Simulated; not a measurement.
# Al3GaN4 (Pm): the host for defect calculations, part 2 of 3

Before any defect goes in: Al3GaN4 (Pm) at rest, and how it screens a charge.

Plane-wave PAW DFT, r2SCAN; relaxation of the host's cell and atoms; PAW set soft_1 (the session's first sound run).

So far. Step 3 (Dielectric tensors of the host): The principal values of the electronic dielectric tensor are 4.78, 4.79 and 4.98. The principal values of the static dielectric tensor are 8.59, 8.63 and 9.91.

### Step 4. Primitive cell on a dense mesh

A dense mesh gives the host's converged energy, against which the supercell's sampling is tested.

This step: plane-wave PAW DFT, r2SCAN; single point of the host's primitive cell on a dense mesh; PAW set soft_1.

Input file dense/input.yaml:

```yaml
crystal:
  lattice:
    - [5.0379367997, 0.0, 6.31367e-05]
    - [0.0, 3.1248715824, 0.0]
    - [-0.0032883445, 0.0, 5.4102499739]
  atoms:
    - { symbol: Al, position: [0.5002012431, 0.5, 0.1672583389] }
    - { symbol: Al, position: [0.0006777293, 0.5, 0.8349084646] }
    - { symbol: Al, position: [0.0009909916, 0.0, 0.3316356571] }
    - { symbol: Ga, position: [0.4995292868, 0.0, 0.6662167545] }
    - { symbol: "N", position: [0.110710754, 0.0, 0.6663104254] }
    - { symbol: "N", position: [0.1226597549, 0.5, 0.1671305307] }
    - { symbol: "N", position: [0.6254249339, 0.5, 0.840689242] }
    - { symbol: "N", position: [0.6234043064, 0.0, 0.3258515867] }
basis:
  ecutwfc: 500
  xc_grid: 2
hamiltonian:
  xc: r2scan
  pseudopotentials: { kind: paw, paw: { folder: soft_1 } }
kpoints:
  mp_grid: { grid: [6, 9, 5] }
scf:
  occupations: { method: fermi_dirac, width: 0.01 }
  max_iter: 80
```

Started as:

```
dft run input.yaml --threads 4 --pin off --max-ram 15073MiB --backend cpu --events-out ev --progress --plain --runs-dir out
```

Numbers of over 12 decimals in the logs are rounded to 6 here.

The program printed:

```text
[...]
Crystal: 8 atoms, lattice volume = 85.173 Å³
Basis set: ecut = 500 eV, 2167 PW (Γ), exchange–correlation on 80×48×80 points (8 copies of the dense FFT grid, shifted against one another)
Bands: 29, of which v1, the nominal top of the filled ones, is band 21 counted from 1 (20 counted from 0)
Symmetry: 2 space group operations
[...]
k-points: 80 of 270 (time reversal used)
[...]
SCF iter   1: F=—  HF=-6965.332345 eV  |F-HF|=—  |Δ(HF+E_count)|=         —  Δρ=1.33e-1  dr2=1.59e1  dr2_τ=1.82e0  ethr=3.10e-3  ⟨swp⟩=6.4  Hψ=10850  notcnv=0
[...]
SCF iter   9: F=-6961.816282 eV  HF=-6961.816282 eV  |F-HF|=1.68e-8  |Δ(HF+E_count)|=   5.04e-7  Δρ=7.01e-6  dr2=3.97e-8  dr2_τ=4.07e-9  ethr=2.38e-10  ⟨swp⟩=1.2  Hψ=6299  notcnv=0
SCF 1 converged in 9 iterations: F = -6961.816282 eV  dr2 = 3.97e-8
[...]
SCF converged after 9 iterations
Free energy (F): -6961.816282 eV
[...]
Internal energy: -6961.816282 eV  (E = F + TS)
E sigma→0 (E₀):  -6961.816282 eV
Fermi energy:    9.629946 eV
[...]
```

The job ended after 5.8 s (4 threads of Intel Xeon Platinum 8488C (Sapphire Rapids), shared host; peak memory 0.56 GiB; 22 s of CPU time).

### Step 5. Self-consistent run

This step: plane-wave PAW DFT, r2SCAN; single point of the defect-free supercell, a test of its k-points; PAW set soft_1.

System of this step: Al3GaN4 (Pm). Symmetry: Pm, No. 6, monoclinic system. The conventional cell has a = 5.038 Å, b = 3.125 Å, c = 5.410 Å, α = 90.00°, β = 90.03°, γ = 90.00°. Nearest to Al lie 4 N at 1.88 to 1.90 Å. Al has 4 N at 1.89 to 1.90 Å nearest. Nearest to Al lie 4 N at 1.89 to 1.90 Å. Ga has 4 N at 1.93 to 1.96 Å nearest. N has 3 Al at 1.89 Å and 1 Ga at 1.96 Å nearest. Nearest to N lie 4 Al at 1.90 Å. Farther neighbours and most contacts between anions are not listed.

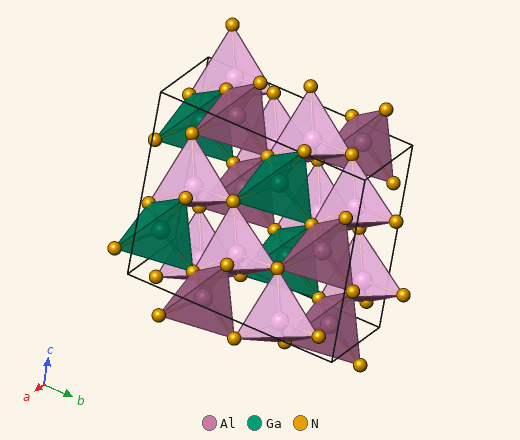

The cell of this step (aluminium pink, gallium teal, nitrogen orange). Some periodic images of atoms are drawn too.

Input file pristine.sampling/input.yaml:

```yaml
crystal:
  lattice:
    - [-5.0412251443, 3.1248715824, 5.4101868372]
    - [5.0346484552, -3.1248715824, 5.4103131106]
    - [5.0412251443, 3.1248715824, -5.4101868372]
  atoms:
    - { symbol: Al, position: [0.3336291694, 0.333729791, 0.5001006216] }
    - { symbol: Al, position: [0.3336291694, 0.833729791, 0.0001006216] }
    - { symbol: Al, position: [0.8336291694, 0.333729791, 0.0001006216] }
    - { symbol: Al, position: [0.8336291694, 0.833729791, 0.5001006216] }
    - { symbol: Al, position: [0.1674542323, 0.4177930969, 0.7503388646] }
    - { symbol: Al, position: [0.1674542323, 0.9177930969, 0.2503388646] }
    - { symbol: Al, position: [0.6674542323, 0.4177930969, 0.2503388646] }
    - { symbol: Al, position: [0.6674542323, 0.9177930969, 0.7503388646] }
    - { symbol: Al, position: [0.1658178285, 0.1663133243, 0.0004954958] }
    - { symbol: Al, position: [0.1658178285, 0.6663133243, 0.5004954958] }
    - { symbol: Al, position: [0.6658178285, 0.1663133243, 0.5004954958] }
    - { symbol: Al, position: [0.6658178285, 0.6663133243, 0.0004954958] }
    - { symbol: Ga, position: [0.3331083773, 0.0828730206, 0.7497646434] }
    - { symbol: Ga, position: [0.3331083773, 0.5828730206, 0.2497646434] }
    - { symbol: Ga, position: [0.8331083773, 0.0828730206, 0.2497646434] }
    - { symbol: Ga, position: [0.8331083773, 0.5828730206, 0.7497646434] }
    - { symbol: "N", position: [0.3331552127, 0.3885105897, 0.055355377] }
    - { symbol: "N", position: [0.3331552127, 0.8885105897, 0.555355377] }
    - { symbol: "N", position: [0.8331552127, 0.3885105897, 0.555355377] }
    - { symbol: "N", position: [0.8331552127, 0.8885105897, 0.055355377] }
    - { symbol: "N", position: [0.3335652654, 0.1448951428, 0.3113298775] }
    - { symbol: "N", position: [0.3335652654, 0.6448951428, 0.8113298775] }
    - { symbol: "N", position: [0.8335652654, 0.1448951428, 0.8113298775] }
    - { symbol: "N", position: [0.8335652654, 0.6448951428, 0.3113298775] }
    - { symbol: "N", position: [0.170344621, 0.233057088, 0.562712467] }
    - { symbol: "N", position: [0.170344621, 0.733057088, 0.062712467] }
    - { symbol: "N", position: [0.670344621, 0.233057088, 0.062712467] }
    - { symbol: "N", position: [0.670344621, 0.733057088, 0.562712467] }
    - { symbol: "N", position: [0.1629257934, 0.4746279466, 0.3117021532] }
    - { symbol: "N", position: [0.1629257934, 0.9746279466, 0.8117021532] }
    - { symbol: "N", position: [0.6629257934, 0.4746279466, 0.8117021532] }
    - { symbol: "N", position: [0.6629257934, 0.9746279466, 0.3117021532] }
basis:
  ecutwfc: 500
  xc_grid: 2
hamiltonian:
  xc: r2scan
  pseudopotentials: { kind: paw, paw: { folder: soft_1 } }
kpoints:
  mp_grid: { grid: [1, 1, 1], shift: [0.25, 0.25, 0.25] }
scf:
  occupations: { method: fermi_dirac, width: 0.01 }
  max_iter: 80
```

The program printed:

```text
[...]
Crystal: 32 atoms, lattice volume = 340.692 Å³
Basis set: ecut = 500 eV, 8651 PW (Γ), exchange–correlation on 120×120×120 points (8 copies of the dense FFT grid, shifted against one another)
Bands: 116, of which v1, the nominal top of the filled ones, is band 84 counted from 1 (83 counted from 0)
Symmetry: 8 space group operations
[...]
k-points: 1
[...]
SCF iter   1: F=—  HF=-27863.618991 eV  |F-HF|=—  |Δ(HF+E_count)|=         —  Δρ=1.30e-1  dr2=6.07e1  dr2_τ=6.94e0  ethr=3.10e-3  ⟨swp⟩=6.0  Hψ=429  notcnv=0  defer=14
[...]
SCF iter   9: F=-27850.259380 eV  HF=-27850.259380 eV  |F-HF|=2.73e-8  |Δ(HF+E_count)|=   1.42e-6  Δρ=6.60e-6  dr2=1.16e-7  dr2_τ=1.45e-8  ethr=2.03e-10  ⟨swp⟩=1.0  Hψ=277  notcnv=0
SCF 1 converged in 9 iterations: F = -27850.259380 eV  dr2 = 1.16e-7
[...]
SCF converged after 9 iterations
Free energy (F): -27850.259380 eV
[...]
Internal energy: -27850.259380 eV  (E = F + TS)
E sigma→0 (E₀):  -27850.259380 eV
Fermi energy:    10.331185 eV
[...]
```

It took 2.5 s on 4 threads; peak memory 0.76 GiB; 8.6 s of CPU time.

Numbers from this step:

```yaml
energy_over_dense_mesh: -0.09357 eV/atom
```

### Step 6. Defect free supercell relaxed from its symmetric sites

This cell, the one that will hold the defects, is built from the relaxed host. Its coarser k-points can move the atoms a little, so it is relaxed from the symmetric sites, as the reference for the test of stability.

This step: plane-wave PAW DFT, r2SCAN; relaxation of the defect-free supercell from its symmetric sites; PAW set soft_1.

pristine.symmetric/input.yaml, as its differences from pristine.sampling/input.yaml of step 5:

```diff
@@ -45,3 +45,3 @@
 kpoints:
-  mp_grid: { grid: [1, 1, 1], shift: [0.25, 0.25, 0.25] }
+  mp_grid: { grid: [2, 2, 2], shift: [0.5, 0.5, 0.5] }
 scf:
@@ -49 +49,12 @@
   max_iter: 80
+output:
+  forces: true
+relax:
+  f_tol: 0.01
+  max_steps: 60
+  escape_saddle: false
+checkpoint:
+  write: "../pristine.symmetric.run"
+  compress: false
+  write_wavefunctions: false
+  write_every: 100000
```

The program printed:

```text
[...]
Crystal: 32 atoms, lattice volume = 340.692 Å³
Basis set: ecut = 500 eV, 8651 PW (Γ), exchange–correlation on 120×120×120 points (8 copies of the dense FFT grid, shifted against one another)
Bands: 116, of which v1, the nominal top of the filled ones, is band 84 counted from 1 (83 counted from 0)
Symmetry: 8 space group operations
[...]
k-points: 4 of 8 (time reversal used)
[...]
SCF iter   1: F=—  HF=-27861.279093 eV  |F-HF|=—  |Δ(HF+E_count)|=         —  Δρ=1.33e-1  dr2=6.35e1  dr2_τ=7.29e0  ethr=3.10e-3  ⟨swp⟩=6.0  Hψ=1740  notcnv=0  defer=65
[...]
SCF iter   8: F=-27847.177890 eV  HF=-27847.177892 eV  |F-HF|=1.79e-6  |Δ(HF+E_count)|=   7.58e-6  Δρ=2.23e-5  dr2=1.58e-6  dr2_τ=1.92e-7  ethr=1.49e-9  ⟨swp⟩=4.0  Hψ=1385  notcnv=0
SCF 1 converged in 8 iterations: F = -27847.177890 eV  dr2 = 1.58e-6
[...]
relax step   1: F+E_penalty+E_count = -27847.17789041 eV  Δ(F+E_penalty+E_count) = +0.000e0 eV  max|allowed force component| = 1.242e-2 eV/Å  Δτ_max = 0.0000 Å  (8 SCF iters, dr2 threshold 2.50e-6 eV, accepted)
[...]
SCF iter   4: F=-27847.177940 eV  HF=-27847.177940 eV  |F-HF|=2.52e-9  |Δ(HF+E_count)|=   1.04e-7  Δρ=4.99e-6  dr2=4.67e-8  dr2_τ=1.90e-9  ethr=5.95e-11  ⟨swp⟩=4.0  Hψ=1407  notcnv=0
SCF 2 converged in 4 iterations: F = -27847.177940 eV  dr2 = 4.67e-8
relax step   2: F+E_penalty+E_count = -27847.17793980 eV  Δ(F+E_penalty+E_count) = -4.940e-5 eV  max|allowed force component| = 7.965e-3 eV/Å  Δτ_max = 0.0006 Å  (4 SCF iters, accepted)
[...]
SCF iter   2: F=-27847.177940 eV  HF=-27847.177940 eV  |F-HF|=4.39e-9  |Δ(HF+E_count)|=   8.76e-9  Δρ=2.73e-6  dr2=1.58e-8  dr2_τ=4.95e-10  ethr=2.78e-11  ⟨swp⟩=3.0  Hψ=1152  notcnv=0
SCF 3 converged in 2 iterations: F = -27847.177940 eV  dr2 = 1.58e-8
SCF converged after 2 iterations
Free energy (F): -27847.177940 eV
[...]
Internal energy: -27847.177940 eV  (E = F + TS)
E sigma→0 (E₀):  -27847.177940 eV
Fermi energy:    10.022961 eV
[...]
--- Forces (eV/Å), atoms counted from 1 ---
  atom   1  Al     0.00800583     0.00000000     0.00253737
  atom   2  Al     0.00800583     0.00000000     0.00253737
  atom   3  Al     0.00800583     0.00000000     0.00253737
  atom   4  Al     0.00800583     0.00000000     0.00253737
  atom   5  Al     0.00220745     0.00000000    -0.00592156
  atom   6  Al     0.00220745     0.00000000    -0.00592156
  atom   7  Al     0.00220745     0.00000000    -0.00592156
  atom   8  Al     0.00220745     0.00000000    -0.00592156
  atom   9  Al     0.00484166     0.00000000    -0.00532123
  atom  10  Al     0.00484166     0.00000000    -0.00532123
  atom  11  Al     0.00484166     0.00000000    -0.00532123
  atom  12  Al     0.00484166     0.00000000    -0.00532123
  atom  13  Ga     0.00188679     0.00000000     0.00233139
  atom  14  Ga     0.00188679     0.00000000     0.00233139
  atom  15  Ga     0.00188679     0.00000000     0.00233139
  atom  16  Ga     0.00188679     0.00000000     0.00233139
  atom  17  N     -0.00344612    -0.00000000     0.00649578
  atom  18  N     -0.00344612    -0.00000000     0.00649578
  atom  19  N     -0.00344612    -0.00000000     0.00649578
  atom  20  N     -0.00344612    -0.00000000     0.00649578
  atom  21  N     -0.00659313    -0.00000000     0.00613637
  atom  22  N     -0.00659313    -0.00000000     0.00613637
  atom  23  N     -0.00659313    -0.00000000     0.00613637
  atom  24  N     -0.00659313    -0.00000000     0.00613637
  atom  25  N     -0.00095981    -0.00000000     0.00000239
  atom  26  N     -0.00095981    -0.00000000     0.00000239
  atom  27  N     -0.00095981    -0.00000000     0.00000239
  atom  28  N     -0.00095981    -0.00000000     0.00000239
  atom  29  N     -0.00568701    -0.00000000    -0.00642653
  atom  30  N     -0.00568701    -0.00000000    -0.00642653
  atom  31  N     -0.00568701    -0.00000000    -0.00642653
  atom  32  N     -0.00568701    -0.00000000    -0.00642653
  max |Σ_I F_I| component: 1.02e-3 eV/Å
--- Relaxed structure (2 steps of the walk, 2 accepted, 0 SCFs on fresh bases) ---
  F+E_penalty+E_count = -27847.17793980 eV   max|allowed force component| = 7.965e-3 eV/Å
  atoms:
    - { symbol: Al, position: [0.333615, 0.333753, 0.500138] }
    - { symbol: Al, position: [0.333615, 0.833753, 0.000138] }
    - { symbol: Al, position: [0.833615, 0.333753, 0.000138] }
    - { symbol: Al, position: [0.833615, 0.833753, 0.500138] }
    - { symbol: Al, position: [0.167484, 0.417813, 0.750330] }
    - { symbol: Al, position: [0.167484, 0.917813, 0.250330] }
    - { symbol: Al, position: [0.667484, 0.417813, 0.250330] }
    - { symbol: Al, position: [0.667484, 0.917813, 0.750330] }
    - { symbol: Al, position: [0.165822, 0.166341, 0.000519] }
    - { symbol: Al, position: [0.165822, 0.666341, 0.500519] }
    - { symbol: Al, position: [0.665822, 0.166341, 0.500519] }
    - { symbol: Al, position: [0.665822, 0.666341, 0.000519] }
    - { symbol: Ga, position: [0.333082, 0.082819, 0.749737] }
    - { symbol: Ga, position: [0.333082, 0.582819, 0.249737] }
    - { symbol: Ga, position: [0.833082, 0.082819, 0.249737] }
    - { symbol: Ga, position: [0.833082, 0.582819, 0.749737] }
    - { symbol: N, position: [0.333192, 0.388502, 0.055310] }
    - { symbol: N, position: [0.333192, 0.888502, 0.555310] }
    - { symbol: N, position: [0.833192, 0.388502, 0.555310] }
    - { symbol: N, position: [0.833192, 0.888502, 0.055310] }
    - { symbol: N, position: [0.333595, 0.144945, 0.311349] }
    - { symbol: N, position: [0.333595, 0.644945, 0.811349] }
    - { symbol: N, position: [0.833595, 0.144945, 0.811349] }
    - { symbol: N, position: [0.833595, 0.644945, 0.311349] }
    - { symbol: N, position: [0.170316, 0.233018, 0.562701] }
    - { symbol: N, position: [0.170316, 0.733018, 0.062701] }
    - { symbol: N, position: [0.670316, 0.233018, 0.062701] }
    - { symbol: N, position: [0.670316, 0.733018, 0.562701] }
    - { symbol: N, position: [0.162894, 0.474608, 0.311714] }
    - { symbol: N, position: [0.162894, 0.974608, 0.811714] }
    - { symbol: N, position: [0.662894, 0.474608, 0.811714] }
    - { symbol: N, position: [0.662894, 0.974608, 0.311714] }
```

Elapsed: 12 s, on 4 threads; peak memory 1.4 GiB.

No atom moved by 0.005 Å in the relaxation.

(Part 2 of 3 ends here.)

[Logs are printed without paths, hosts, clocks, repeated set-up lines and the standing remarks that a program may print on its own settings, such as how far it seeks lower states.]

[Hosts, paths, dates, database ids (printed as entryN), source tags and the programs' standing remarks are cut or masked in the printed files.]

[Runs of the host that timed out are not shown.]

[For some hosts the program warned that the k-mesh of the response run may be too coarse for force constants and the static dielectric constant; such warnings are not always shown.]

[The program warned that the k-mesh of a response run behind this text may be too coarse: force constants, and the static dielectric constant and all else formed from them, are not shown converged.]
